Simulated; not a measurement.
**TmAgTe2: density-of-states calculation**

The run: density-of-states calculation of TmAgTe2 (P-3m1, 4 atoms in the cell). Method and program: DFT PBE, scalar-relativistic, plane waves, PAW, no spin polarisation.

The structure derives from a Materials Project entry. It belongs to a series of runs on one base structure; here: no spin, no U: the state that is screened. Figures and captions count atoms from 1; the log counts them from 0 in places.

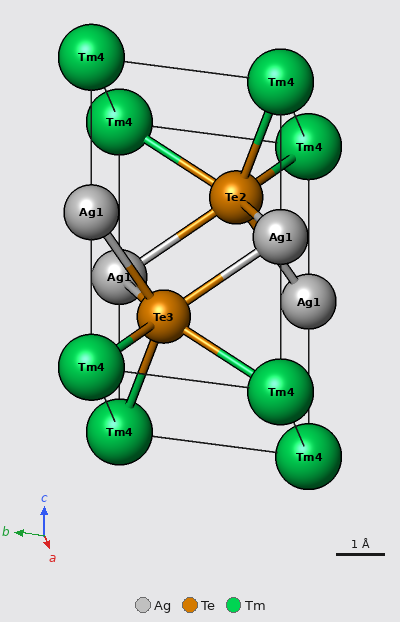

**Figure 1.** The structure (ball-and-stick view of the cell of the calculation, seen at an oblique angle; atoms are numbered from 1 in the order of the input).

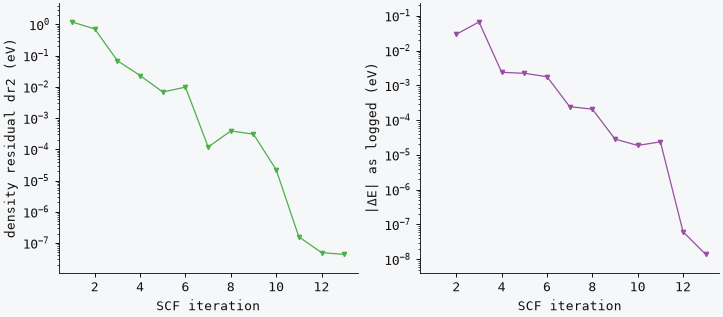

**Figure 2.** Convergence of the self-consistent field: density residual dr2 and size of the energy change against the SCF iteration. The residual comes down, with one marked jump up, by a factor of about 3, at step 8.

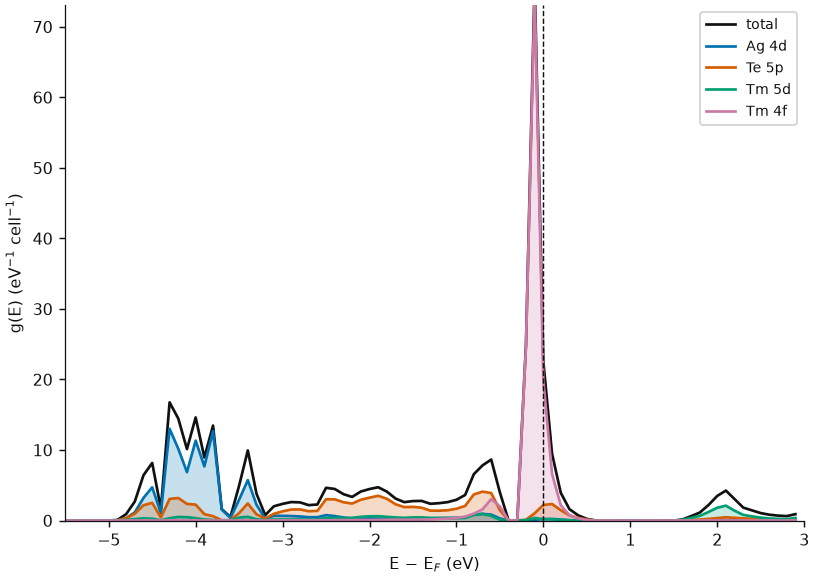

**Figure 3.** Density of states (projected on Löwdin-orthogonalised atomic shells), with energies from the Fermi level. There are states at the Fermi level: a metal at this level of theory.

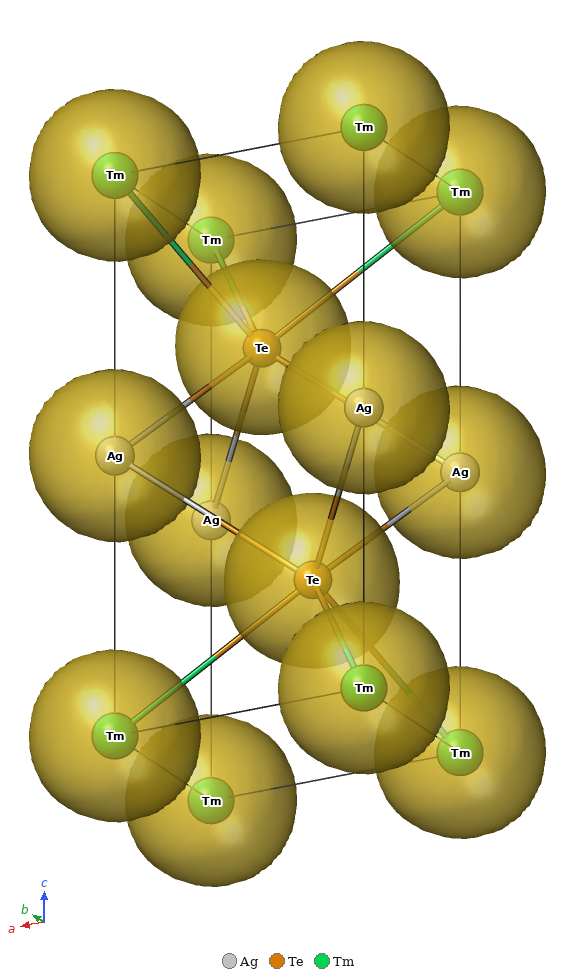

**Figure 4.** Isosurface of the valence charge density (pseudo) at 0.5 e/Å³ (yellow), seen at an oblique angle. Sticks mark near contacts. The outline is the cell set on symmetry axes. At this value the density breaks into separate islands; it holds about 80 % of the electrons treated as valence (semicore included). It is pinched off along the Ag–Te (3.01 Å) and Tm–Te (3.09 Å) contacts. On the grid the lowest density along these lines, outside the cores, is 0.23 e/Å³ (Ag–Te, 3.01 Å) and 0.21 e/Å³ (Tm–Te, 3.09 Å). The fields are those of the smooth PAW valence density.

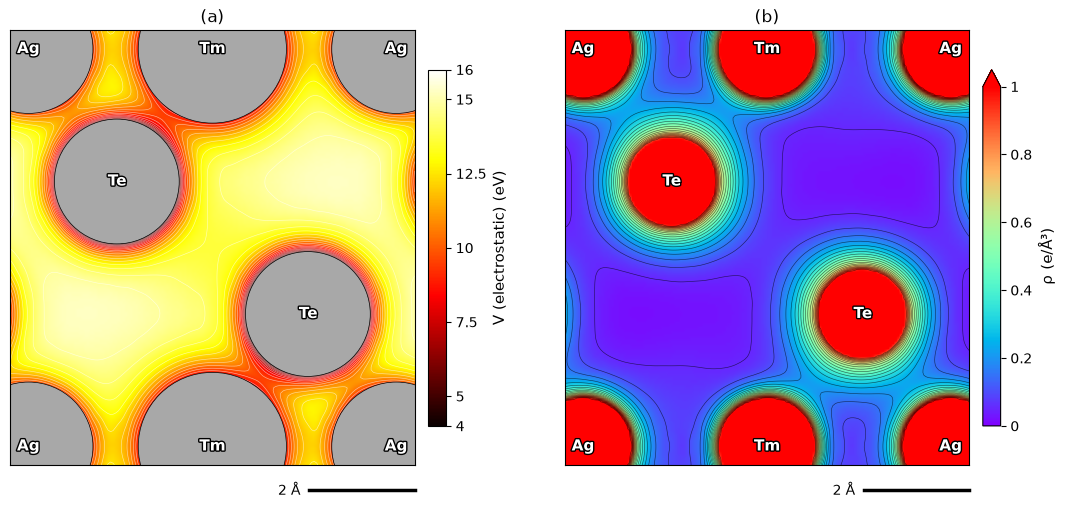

**Figure 5.** (a) electrostatic potential energy of an electron; (b) valence electron density on the (110) plane of the conventional cell. Grey discs, where drawn, cover atomic cores. Ag–Te (3.01 Å): ρ at the midpoint is about 0.24 e/Å³. Tm–Te (3.09 Å): ρ at the midpoint is about 0.23 e/Å³. Away from the nuclei the density in this plane falls to 0.02 e/Å³ at its lowest. Outside the cores the potential energy rises away from the atoms and is highest about 2.5 Å from the nearest atoms; outside the discs it spans about 10 eV, and its zero is arbitrary.

The input that produced these results follows, with the program's output.

## The input
```yaml
crystal:
  lattice:
    - [4.3357165158, 0.0, 0.0]
    - [-2.1678582579, 3.7548406463, 0.0]
    - [0.0, 0.0, 6.9469732045]
  atoms:
    - { symbol: Ag, position: [0.0, 0.0, 0.5] }
    - { symbol: Te, position: [0.6666666667, 0.3333333333, 0.7401828691] }
    - { symbol: Te, position: [0.3333333333, 0.6666666667, 0.2598171309] }
    - { symbol: Tm, position: [0.0, 0.0, 0.0] }
basis:
  ecutwfc: 420
  ecutrho_ratio: 4
kpoints:
  mp_grid: { grid: [4, 4, 2] }
hamiltonian:
  xc: pbe
scf:
  occupations: { method: gaussian, width: 0.05 }
  n_extra_bands: 26
output:
  forces: true
  stress: true
  eigenvalues: true
  populations: true
  hubbard: { sites: [{ species: Tm, l: f }] }
  dos: { projected: true, de: 0.02 }
  write_density: true
  write_potential: true
  elf: true
  volumetric_format: npy
```

Command:
```bash
dft run input.yaml --threads 4 --pin off --max-ram 6144MiB --backend cpu --events-out ev --progress --plain --runs-dir out
```

## The program's output
```
Tm: projections on atomic orbitals take those of the free atom [Kr 4d10] 4f13 5s2 5p6 5d0 6s2, of charge +0.00 (hamiltonian.pseudopotentials.projection_atoms); the dataset's partial waves leave at most 2.0e-4 of an orbital's norm unspanned inside its sphere
scf.n_extra_bands = 26 over 37 filled bands (N_el = 74.0): the run solves 63 bands
Engine: dft, aarch64-unknown-linux-gnu
Pseudopotentials: kind: paw
Pseudopotential: Ag, paw, valence charge 19, recommended cutoff 420 eV (normal), Ag.paw
Pseudopotential: Te, paw, valence charge 16, recommended cutoff 420 eV (normal), Te.paw
Pseudopotential: Tm, paw, valence charge 23, recommended cutoff 420 eV (normal), Tm.paw
Functional definition: PBE
  parameter kappa = 0.804
  parameter beta = 0.06672455060314922
  exchange = pbe_x(kappa = kappa, mu = beta*pi^2/3)
  correlation = pbe_c(beta = beta)
Crystal: 4 atoms, lattice volume = 113.096 Å³
Basis set: ecut = 420 eV, 2237 PW (Γ), exchange–correlation on 60×60×96 points (8 copies of the dense FFT grid, shifted against one another)
Bands: 63, of which v1, the nominal top of the filled ones, is band 37 counted from 1 (36 counted from 0)
Symmetry: 12 space group operations
Space group: P-3m1 (ITA 164), of the structure as read, at distance tolerance 4.8e-5 Å
k-points: 8 of 32
Non-local potential: Ag, projectors of the file, l = 0: 3, l = 1: 2, l = 2: 2, l = 3: 1
Non-local potential: Te, projectors of the file, l = 0: 2, l = 1: 2, l = 2: 2, l = 3: 2
Non-local potential: Tm, projectors of the file, l = 0: 3, l = 1: 2, l = 2: 2, l = 3: 3
PAW form: soft (Blöchl's): semilocal exchange-correlation on the pseudo side does not see the compensation charge
PAW one-centre angular grid: Ag, 590 points (default); XC on 64 Gauss nodes
PAW one-centre angular grid: Te, 590 points (default); XC on 64 Gauss nodes
PAW one-centre angular grid: Tm, 590 points (default); XC on 64 Gauss nodes
Initial density: superposition of atomic densities (neutral atoms: chi_scale 0, normalization atom), corrected by the library's trained network
Initial wavefunctions: pseudopotential atomic-orbital guess
Functional: x = pbe(κ = 0.804, μ = 0.2195149727645171), c = pbe(β = 0.06672455060314922)
SCF iter   1: F=—  HF=-34464.912329 eV  |F-HF|=—  |Δ(HF+E_count)|=         —  Δρ=3.44e-2  dr2=1.20e0  ethr=1.77e-3  ⟨swp⟩=5.4  Hψ=2187  notcnv=0  defer=109
preconditioner: auto → LDOS  [insulator: Δε(μ)=0.085 eV  Ē_g=14.988 eV  σ=0.050 eV  W_gap=0.64  n_scr=34 (ndim 8)  ℏωp=23.2 eV  f_vac=0.033  D(μ)=8.49/eV (n_scr^D=98)  ε∞_Penn≈3.4  β→1.0]
SCF iter   2: F=—  HF=-34464.941754 eV  |F-HF|=—  |Δ(HF+E_count)|=   2.94e-2  Δρ=3.44e-2  dr2=7.12e-1  ethr=1.62e-3  ⟨swp⟩=2.0  Hψ=645  notcnv=0  defer=141
SCF iter   3: F=—  HF=-34464.875249 eV  |F-HF|=—  |Δ(HF+E_count)|=   6.65e-2  Δρ=1.01e-2  dr2=6.87e-2  ethr=9.62e-4  ⟨swp⟩=1.5  Hψ=362  notcnv=0  defer=146
SCF iter   4: F=—  HF=-34464.872878 eV  |F-HF|=—  |Δ(HF+E_count)|=   2.37e-3  Δρ=5.92e-3  dr2=2.31e-2  ethr=9.28e-5  ⟨swp⟩=2.0  Hψ=639  notcnv=0  defer=146
SCF iter   5: F=—  HF=-34464.870655 eV  |F-HF|=—  |Δ(HF+E_count)|=   2.22e-3  Δρ=2.92e-3  dr2=6.84e-3  ethr=3.11e-5  ⟨swp⟩=1.2  Hψ=595  notcnv=0  defer=146
SCF iter   6: F=—  HF=-34464.872423 eV  |F-HF|=—  |Δ(HF+E_count)|=   1.77e-3  Δρ=3.22e-3  dr2=9.82e-3  ethr=9.25e-6  ⟨swp⟩=1.0  Hψ=386  notcnv=0  defer=146
SCF iter   7: F=—  HF=-34464.872667 eV  |F-HF|=—  |Δ(HF+E_count)|=   2.44e-4  Δρ=6.37e-4  dr2=1.19e-4  ethr=9.25e-6  ⟨swp⟩=1.0  Hψ=358  notcnv=0  defer=146
SCF iter   8: F=—  HF=-34464.872874 eV  |F-HF|=—  |Δ(HF+E_count)|=   2.07e-4  Δρ=6.74e-4  dr2=3.88e-4  ethr=1.61e-7  ⟨swp⟩=2.0  Hψ=509  notcnv=0  defer=146
SCF iter   9: F=—  HF=-34464.872902 eV  |F-HF|=—  |Δ(HF+E_count)|=   2.85e-5  Δρ=5.66e-4  dr2=3.06e-4  ethr=1.61e-7  ⟨swp⟩=1.0  Hψ=358  notcnv=0  defer=146
SCF iter  10: F=—  HF=-34464.872884 eV  |F-HF|=—  |Δ(HF+E_count)|=   1.87e-5  Δρ=1.53e-4  dr2=2.23e-5  ethr=1.61e-7  ⟨swp⟩=1.0  Hψ=358  notcnv=0  defer=146
SCF iter  11: F=—  HF=-34464.872907 eV  |F-HF|=—  |Δ(HF+E_count)|=   2.38e-5  Δρ=1.36e-5  dr2=1.58e-7  ethr=3.01e-8  ⟨swp⟩=1.1  Hψ=359  notcnv=0  defer=146
SCF iter  12: F=—  HF=-34464.872908 eV  |F-HF|=—  |Δ(HF+E_count)|=   6.15e-8  Δρ=1.34e-5  dr2=4.94e-8  ethr=1.35e-10  ⟨swp⟩=19.4  Hψ=4801  notcnv=0
SCF iter  13: F=-34464.872907 eV  HF=-34464.872908 eV  |F-HF|=4.41e-8  |Δ(HF+E_count)|=   1.38e-8  Δρ=7.03e-6  dr2=4.33e-8  ethr=6.67e-11  ⟨swp⟩=8.1  Hψ=2385  notcnv=0
SCF 1 converged in 13 iterations: F = -34464.872907 eV  dr2 = 4.33e-8
  greatest PAW one-centre occupation: 1.000 electrons in one spin orbital (limit 2), on the Ag atom at site 0 (counted from 0), in its partial waves of l = 0
SCF converged after 13 iterations
Free energy (F): -34464.872907 eV
Harris-Foulkes:  -34464.872908 eV  (|F-HF|=4.41e-8)
Internal energy: -34464.851866 eV  (E = F + TS)
E sigma→0 (E₀):  -34464.862387 eV
Entropy (-TS):   -0.021041 eV (-5.260 meV/atom)
Fermi energy:    10.700117 eV
--- Per-component energies (eV) ---
  E_band       = -789.146778
  E_kinetic    = 1242.957218
  E_local      = -11533.838147  (includes V_loc(G=0)·N_el)
  E_nonlocal   = 954.851444
  E_hartree    = 5506.381796
  E_xc         = -600.130253
  E_vxc        = -639.419613  (∫ρ·V_xc dr)
  E_paw        = -20793.956984  (= ΣΔE_a)
  E_vpaw       = -1826.443900  (= ΣTr[D̂ρ^β])
  E_aug_tail   = -0.000080  (compensation charges beyond the density's cutoff)
  E_ewald      = -9241.116860
  E_smearing   = -0.021041  (= −TS)
  E_closure    = 0.000000  (closes the sum)
  Σ components = -34464.872907   (vs F -34464.872907, Δ=0.00e0)
--- Forces (eV/Å), atoms counted from 1 ---
  atom   1  Ag    -0.00000000     0.00000000     0.00000000
  atom   2  Te     0.00000000     0.00000000     0.01272579
  atom   3  Te    -0.00000000    -0.00000000    -0.01272579
  atom   4  Tm     0.00000000     0.00000000     0.00000000
  max |Σ_I F_I| component: 1.45e-19 eV/Å
--- Stress (GPa, compression-positive) ---
        0.207367      -0.000000      -0.000000
       -0.000000       0.207367      -0.000000
       -0.000000       0.000000       0.675212
  P = ⅓ Tr σ = 0.3633 GPa (3.633 kbar)
--- Band table (eV; the first three rows and the last of 8) ---
  k-point 0: bands = ["-80.6679", "-44.1782", "-44.1585", "-44.1585", "-38.7944", "-25.5141", "-25.5141", "-25.5131", "-25.5131", "-25.5060", "-25.5059", "-25.5059", "-25.5057", "-25.5057", "-25.5055", "-12.1874", "-12.1298", "-12.1298", "-0.7778", "0.3462", "5.7661", "6.3445", "6.3445", "6.9080", "6.9080", "7.0832", "9.8744", "9.8744", "9.9485", "9.9485", "10.0039", "10.5711", "10.5711", "10.5964", "10.6228", "10.9488", "10.9488", "11.0395", "12.8834", "14.1368", "14.1368", "14.1536", "14.1869", "15.8134", "15.8134", "16.4978", "16.4978", "18.6642", "18.9960", "20.1352", "20.1352", "20.5305", "20.9227", "21.9631", "21.9631", "22.5832", "23.3344", "23.3344", "25.1279", "25.1279", "26.8590", "27.0521", "27.4470"]
  k-point 1: bands = ["-80.6679", "-44.1782", "-44.1585", "-44.1585", "-38.7944", "-25.5143", "-25.5143", "-25.5129", "-25.5129", "-25.5060", "-25.5060", "-25.5057", "-25.5057", "-25.5056", "-25.5056", "-12.1885", "-12.1298", "-12.1298", "-0.3016", "-0.2715", "6.3909", "6.3909", "6.4522", "6.9141", "6.9141", "7.8903", "8.0483", "9.2996", "9.2996", "10.2577", "10.2577", "10.5783", "10.5783", "10.5930", "10.5964", "10.6580", "11.3141", "11.3141", "12.9692", "13.6707", "13.6707", "14.6458", "16.0197", "16.0197", "16.3693", "16.7067", "18.0778", "18.0778", "18.0900", "18.0900", "18.1406", "20.3798", "21.5196", "21.5196", "22.0124", "24.3836", "24.3836", "25.2814", "25.6225", "25.6225", "25.7924", "25.9795", "26.0864"]
  k-point 2: bands = ["-80.6679", "-44.1782", "-44.1587", "-44.1585", "-38.7938", "-25.5143", "-25.5143", "-25.5130", "-25.5127", "-25.5061", "-25.5057", "-25.5054", "-25.5053", "-25.5051", "-25.5050", "-12.1771", "-12.1695", "-12.1383", "-0.3694", "0.3372", "6.2541", "6.3940", "6.4945", "6.6599", "6.9240", "7.1527", "8.1617", "8.6636", "9.3615", "10.0592", "10.1711", "10.5554", "10.5673", "10.5738", "10.6145", "10.6364", "10.7264", "10.8354", "12.8241", "14.3570", "14.6361", "15.2191", "15.6429", "15.8112", "16.0306", "16.6104", "18.1509", "18.2899", "18.7227", "18.9903", "19.8464", "20.8938", "21.3076", "22.1685", "23.1828", "23.7372", "24.4161", "24.5681", "24.6458", "25.7933", "26.3276", "26.4954", "26.8342"]
  k-point 7: bands = ["-80.6679", "-44.1782", "-44.1588", "-44.1587", "-38.7931", "-25.5142", "-25.5137", "-25.5137", "-25.5127", "-25.5057", "-25.5054", "-25.5052", "-25.5050", "-25.5047", "-25.5045", "-12.1947", "-12.1673", "-12.1614", "0.1895", "0.2798", "6.2782", "6.3594", "6.5957", "6.6874", "6.7663", "7.3466", "7.5315", "8.2634", "8.5028", "9.8787", "9.8962", "10.5235", "10.5304", "10.5422", "10.5655", "10.6072", "10.6434", "10.6599", "13.4230", "13.6621", "14.7238", "15.0407", "15.6062", "16.6155", "16.8095", "17.1191", "17.5929", "18.7861", "19.0284", "20.3297", "20.4110", "21.2601", "22.3392", "22.9862", "23.7156", "23.8300", "24.7942", "24.9214", "25.1647", "25.7312", "26.4344", "26.9664", "27.0423"]
--- Löwdin populations: 4 sites ---
  site symbol       q [e]
     0     Ag     18.4441
     1     Te     16.0660
     2     Te     16.0660
     3     Tm     23.2534
  spilling = 0.002304 (of n_electrons = 74.000000)
--- Occupation matrices: 1 shell (Löwdin-built; ε = 2.00e-2, provisional) ---
  Tm3 f_4F: site group D3d (-3m)
  Tm3 f_4F -      Tr n = 6.3822  λ = 0.859 0.859 0.884 0.905 0.946 0.964 0.964  [2× z(x2-y2) 0.35 Eu(1.00) | y(3x2-y2) 0.66 A2u(1.00) | z3 0.66 A2u(1.00) | 3× x(x2-3y2) 0.33 Eu(0.67)]
  Tr n, λ and their labels are of the run-group-symmetrised matrices; stabiliser: 24 of 24 elements of G0×{1,Θ} (closed), max defect 7.2e-15 at τ = 4.2e-3
```

## Results in brief

| quantity | value |
| --- | --- |
| outcome | converged |
| space group (tolerance 0.01 Å) | P-3m1 (164) |
| electrons treated | 74 |
| free energy | −34464.8729 eV |
| Fermi energy | 10.700 eV |
| gap on the k-point mesh | none (metallic) |
| pressure | 0.36 GPa |
| largest force (length of the vector) | 0.013 eV/Å |
| hardware | 4 threads of Arm Neoverse V1, 24 GiB of memory available, shared host |
| wall time | 2.3 s (CPU time 7.6 s) |
| peak memory | 0.48 GiB |

## Remarks

The f shell of Tm is treated without spin polarisation, U or localised f states, so volume, moduli and energies can differ much from those of the real material.
